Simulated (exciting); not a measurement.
# Core excitons at the Ba L₃ edge of BaO, part 3 of 3

How far do the exchange and direct terms reshape the Ba L₃ edge of BaO?

exciting sodium; X-ray absorption, core-level Bethe-Salpeter equation, exchange and statically screened direct term, Tamm-Dancoff, all-electron LAPW+lo LDA.

So far. Step 6 (Exchange alone): Maxima (height): 7.2 eV (0.75), 14.7 eV (0.34), 19.1 eV (0.40) and 24.9 eV (0.42). The spectrum is that of the independent-particle run within 1 %. Step 7 (Direct term alone): Maxima (height): 2.5 eV (1.00), 17.5 eV (0.33) and 22.9 eV (0.32). The spectrum is that of the singlet run within 1 %.

The database entry behind the starting cell differs from later determinations by our own check (about 0.7 % short), so it need not match the best structure at ambient conditions.

### Step 9. Another input

In this try the input is made faulty on purpose, to show what that does.

Input file input.xml:

```
<input>
  <title>BaO</title>
  <structure speciespath="." autormt="false" epslat="1.0e-5">
    <crystal>
      <basevect>0.0000000000 5.1967468418 5.1967468418</basevect>
      <basevect>5.1967468418 0.0000000000 5.1967468418</basevect>
      <basevect>5.1967468418 5.1967468418 0.0000000000</basevect>
    </crystal>
    <species speciesfile="Ba.xml" rmt="2.464">
      <atom coord="0.0000000000 0.0000000000 0.0000000000"/>
    </species>
    <species speciesfile="O.xml" rmt="2.300">
      <atom coord="0.5000000000 0.5000000000 0.5000000000"/>
    </species>
  </structure>
  <groundstate do="skip" xctype="LDA_PW" ngridk="4 4 4" rgkmax="7" gmaxvr="14" nempty="8" swidth="0.001" maxscl="100" epsengy="1e-5"/>
  <xs xstype="BSE" ngridk="4 4 4" ngridq="4 4 4" vkloff="0.097 0.273 0.493" rgkmax="7" nempty="33" gqmax="3" lmaxapwwf="5" lmaxemat="3" broad="0.06100" tevout="true">
    <energywindow intv="188.853 190.470" points="439"/>
    <screening screentype="full" nempty="8"/>
    <BSE xas="true" xasspecies="1" xasatom="1" xasedge="L3" bsetype="singlet" nstlxas="1 29"/>
    <qpointset>
      <qpoint>0 0 0</qpoint>
    </qpointset>
    <plan>
      <doonly task="scrgeneigvec"/>
      <doonly task="scrwritepmat"/>
      <doonly task="screen"/>
      <doonly task="scrcoulint"/>
    </plan>
  </xs>
</input>
```

Input file input.xml for the last start (plan only):

```
  <plan>
    <doonly task="bse"/>
  </plan>
```

Command:

```
$ OMP_NUM_THREADS=1 mpirun -n 2 exciting
$ OMP_NUM_THREADS=2 exciting
```

Numbers of over 12 decimals in the logs are rounded to 6 here.

Output:

```text
| EXCITING SODIUM started for task scrgeneigvec ( 401)                         =
One-shot GS runs for BSE calculations
One-shot GS runs for k+qmt/2 grids
Info(xsgeneigvec): Generating eigenvectors for Q-point      1
Using screening GS parameters.
Info(xsgeneigvec): Generation of eigenvectors finished
| EXCITING SODIUM started for task scrwritepmat ( 420)                         =
Info(writepmatxs): Momentum matrix elements finished
Info(scrwritepmat): Momentum matrix elements for screening finished
| EXCITING SODIUM started for task screen ( 430)                               =
[...]
Info(setup_bse_block): Setting up RR part of hamiltonian
Info(setup_bse_block): Singlet spin state
Info(bse): Diagonalizing RR Hamiltonian (TDA)
Info(bse): Invoking Lapack routine ZHEEVR
      7424 eigen solutions found in the interval:
         i1=       1 i2=    7424
Info(bse): Writing excition energies and oscillator strengths to text file.
Info(makespectrum_dist): Making spectrum using formula for coupling with time reversed AR basis.
Info(makespectrum_dist): Using formalism for vanishing momentum transfer.
Info(writederived): Writing quantities derived from the macroscopic dielectric function.
Info(bselauncher): Spectrum finished for iqmt=  1
Info(bselauncher): All done for BSE type singlet
```

Run time: 13 min. Hardware: 2 MPI ranks of Arm Neoverse V1, shared host.

Wall time by task: scrgeneigvec 4.9 s, scrwritepmat 2.4 s, screen 29 s, scrcoulint 6.4 min, bse 6 min.

The input has a fault: far too few empty states in the screening. The spectrum differs from the singlet run by 28 % r.m.s. Moving the earlier curve by -1.3 eV leaves 11 %. The highest maximum lies at 1.3 eV (1.11), against 2.5 eV (1.00). The first bright state moves from -0.68 to -1.17 eV. Too few states underscreen, so the attraction is too strong.

```tsv
E (eV)	first run	this run
-12.0	0.03	0.03
-11.0	0.03	0.04
-10.0	0.04	0.05
-9.0	0.04	0.06
-8.0	0.05	0.07
-7.0	0.06	0.09
-6.0	0.08	0.12
-5.0	0.11	0.16
-4.0	0.15	0.24
-3.0	0.22	0.39
-2.0	0.36	0.66
-1.0	0.57	0.91
0.0	0.73	0.97
1.0	0.82	1.09
2.0	0.96	1.02
3.0	0.96	0.75
4.0	0.76	0.56
5.0	0.61	0.46
6.0	0.52	0.41
7.0	0.47	0.38
8.0	0.40	0.32
9.0	0.32	0.27
10.0	0.28	0.24
11.0	0.27	0.24
12.0	0.27	0.24
13.0	0.28	0.26
14.0	0.29	0.26
15.0	0.29	0.26
16.0	0.30	0.27
17.0	0.33	0.30
18.0	0.33	0.29
19.0	0.31	0.27
20.0	0.30	0.27
21.0	0.30	0.28
22.0	0.31	0.28
23.0	0.32	0.28
24.0	0.31	0.26
25.0	0.27	0.23
26.0	0.24	0.21
27.0	0.23	0.19
```

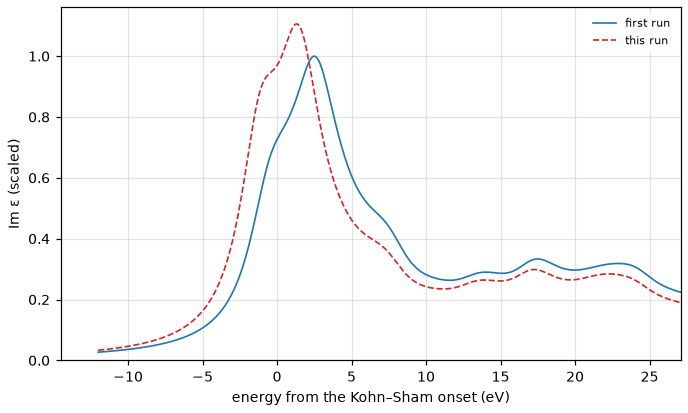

This run beside the first singlet run.

### Step 10. From independent particles to the full kernel

```tsv
level	curve passes 0.15 (eV)	highest maximum (eV)	its height
IP	-0.1	7.2	0.75
RPA	-0.1	7.2	0.75
direct only	-3.9	2.5	1.00
singlet	-3.9	2.5	1.00
```

```tsv
E (eV)	IP	RPA	direct only	singlet
-12.0	0.02	0.02	0.03	0.03
-11.0	0.02	0.02	0.03	0.03
-10.0	0.02	0.02	0.04	0.04
-9.0	0.02	0.02	0.04	0.04
-8.0	0.03	0.03	0.05	0.05
-7.0	0.03	0.03	0.06	0.06
-6.0	0.03	0.03	0.08	0.08
-5.0	0.04	0.04	0.11	0.11
-4.0	0.05	0.05	0.15	0.15
-3.0	0.06	0.06	0.22	0.22
-2.0	0.08	0.08	0.36	0.36
-1.0	0.11	0.11	0.57	0.57
0.0	0.16	0.16	0.73	0.73
1.0	0.23	0.23	0.82	0.82
2.0	0.33	0.33	0.96	0.96
3.0	0.43	0.43	0.96	0.96
4.0	0.54	0.54	0.76	0.76
5.0	0.66	0.66	0.61	0.61
6.0	0.73	0.73	0.52	0.52
7.0	0.75	0.75	0.47	0.47
8.0	0.74	0.74	0.40	0.40
9.0	0.68	0.68	0.32	0.32
10.0	0.53	0.53	0.28	0.28
11.0	0.42	0.42	0.27	0.27
12.0	0.36	0.36	0.27	0.27
13.0	0.33	0.33	0.28	0.28
14.0	0.34	0.34	0.29	0.29
15.0	0.34	0.34	0.29	0.29
16.0	0.33	0.33	0.30	0.30
17.0	0.33	0.33	0.33	0.33
18.0	0.37	0.37	0.33	0.33
19.0	0.40	0.40	0.31	0.31
20.0	0.39	0.39	0.30	0.30
21.0	0.38	0.38	0.30	0.30
22.0	0.37	0.37	0.31	0.31
23.0	0.38	0.38	0.32	0.32
24.0	0.40	0.40	0.31	0.31
25.0	0.42	0.42	0.27	0.27
26.0	0.39	0.39	0.24	0.24
27.0	0.36	0.36	0.23	0.23
```

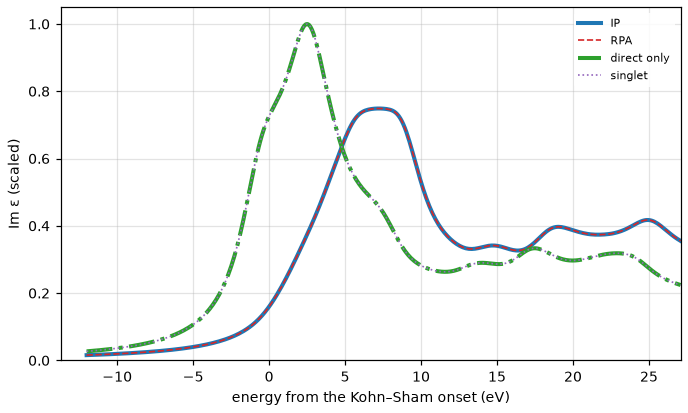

The spectrum at each level.

### Step 11. Outcome

| Property | Result |
| --- | --- |
| absorber and edge | Ba L₃, atom 1 |
| surroundings | 6 O at 2.75 Å (octahedral, site symmetry m-3m) |
| first bright state | -0.68 eV from the Kohn–Sham onset, on this mesh |
| highest maximum | 2.5 eV |
| cost of the BSE run | 24 min on 2 MPI ranks of Arm Neoverse V1, shared host; the last task ran on as many threads |

Is a core exciton bound? Yes on this mesh: the first bright state (over 5 % of the brightest) lies at -0.68 eV from the Kohn–Sham onset and at -0.89 eV from the lowest bare transition of its own mesh; weaker or dark states reach down to -4.99 eV. Changing the half width (eV) from 1.66 to 4.98 alters the spectrum by 33 % r.m.s. Exchange alone changes the independent-particle spectrum by 0.0 % r.m.s. Leaving exchange out of the full kernel changes the spectrum by 0.0 % r.m.s. A mesh of 64 points doesn't converge binding energies, and fine structure above the first lines is partly noise of the mesh. Exchange and the short-range direct term aren't converged in the kernel cutoff. The zero comes from the unshifted 4×4×4 ground-state mesh; it is exact only where the band minimum lies on that mesh. The conduction states carry no spin here, so the exchange coupling to the spinor core hole is only partly held. This core level is treated alone, with no coupling to its spin–orbit partner. The Kohn–Sham onset, 5151 eV, is no photon energy (tabulated edge of the element: 5247 eV): the scale needs a rigid shift. Bands and screening come from semilocal DFT, whose small gap overscreens. Vibrations and energy-dependent lifetimes are left out. The structure is a published determination, not relaxed.

[Banner, clock and machine lines of the logs are left out without a mark of their own.]

[Logs are printed without paths, hosts, clocks, repeated set-up lines and the standing remarks that a program may print on its own settings, such as how far it seeks lower states.]

[Hosts, paths, dates, database ids (printed as entryN), source tags and the programs' standing remarks are cut or masked in the printed files.]
